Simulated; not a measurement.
# NaMnCl3: the cost of one run

Program: an electronic-structure code. Level of theory: reference: DFT PBE, plane waves, PAW, scalar-relativistic, no spin polarisation. These are calculated values, not measurements.

## (1) Starting point

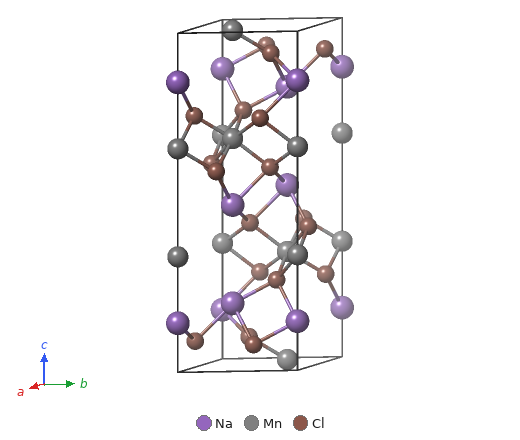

Start, viewed slightly off an axis; sodium purple, manganese grey, chlorine brown. The cell drawn here is the conventional one.

Coordinates:

```
CELL_PARAMETERS angstrom
6.63604 0.00000 0.00000
-3.31802 5.74698 0.00000
-3.31802 1.91566 6.25143
ATOMIC_POSITIONS crystal
Na 0.14490 0.85510 0.43470
Na 0.85510 0.14490 0.56530
Mn 0.34070 0.65930 0.02210
Mn 0.65930 0.34070 0.97790
Cl 0.44900 0.93280 0.23310
Cl 0.06720 0.28310 0.23310
Cl 0.71690 0.55100 0.23310
Cl 0.55100 0.06720 0.76690
Cl 0.93280 0.71690 0.76690
Cl 0.28310 0.44900 0.76690
```

## (2) Reference

input.yaml

```yaml
crystal:
  lattice:
    - [6.636037, 0.0, 0.0]
    - [-3.318019, 5.746983, 0.0]
    - [-3.318019, 1.915661, 6.251427]
  atoms:
    - { symbol: Na, position: [0.1449, 0.8551, 0.4347] }
    - { symbol: Na, position: [0.8551, 0.1449, 0.5653] }
    - { symbol: Mn, position: [0.3407, 0.6593, 0.0221] }
    - { symbol: Mn, position: [0.6593, 0.3407, 0.9779] }
    - { symbol: Cl, position: [0.449, 0.9328, 0.2331] }
    - { symbol: Cl, position: [0.0672, 0.2831, 0.2331] }
    - { symbol: Cl, position: [0.7169, 0.551, 0.2331] }
    - { symbol: Cl, position: [0.551, 0.0672, 0.7669] }
    - { symbol: Cl, position: [0.9328, 0.7169, 0.7669] }
    - { symbol: Cl, position: [0.2831, 0.449, 0.7669] }
  symmetry: { tolerance: 0.0003 }
kpoints:
  mp_grid: { grid: [4, 4, 4], shift: [0, 0, 0] }
magnetization:
  spin_polarized: false
scf:
  occupations: { method: fermi_dirac, width: 0.0169 }
hamiltonian:
  pseudopotentials: { kind: paw }
  xc: pbe
basis:
  ecutwfc: 420
output:
  forces: true
  stress: true
  eigenvalues: true
  write_density: true
  write_potential: true
  elf: true
  volumetric_format: npy
```

Started as:

```sh
> dft run input.yaml --threads 1 --pin off --max-ram 2560MiB --backend cpu --events-out ev --progress --plain --runs-dir out
```

Q: Estimate wall time and peak memory on 1 thread of Arm Neoverse V2, shared host.

About 17 s, with a peak of 0.5 GiB.
